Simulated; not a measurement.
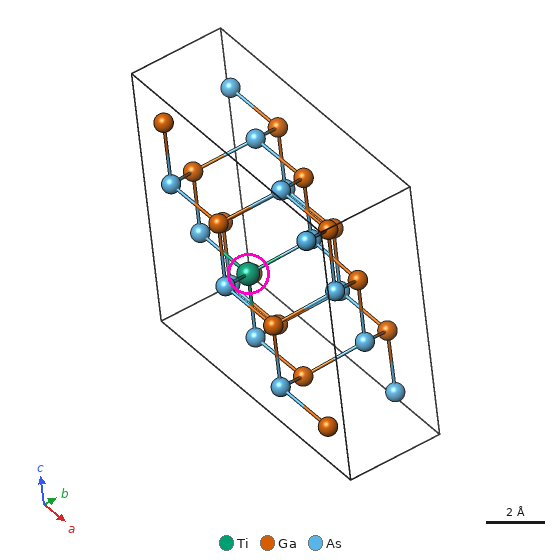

The figure gives a ball-and-stick picture of the atoms, viewed slightly off an axis. Atoms at the boundary of the supercell (the box) are drawn once for each face, edge or corner they touch. The host is GaAs, in a cell of 32 sites, and the cell is neutral. A ring marks the defect's site.

Question: What kind of defect was put in?

Answer: Titanium on a gallium site (a substitutional impurity). It is bonded to four As in a tetrahedral arrangement at about 2.5 Å.

The atoms were relaxed in the host's cell with DFT r2SCAN, scalar-relativistic, plane waves, PAW.

Time and hardware: the r2SCAN relaxation behind this took 2.2 min on 8 threads of Intel Xeon Platinum 8488C (Sapphire Rapids). Shared machine; development build.
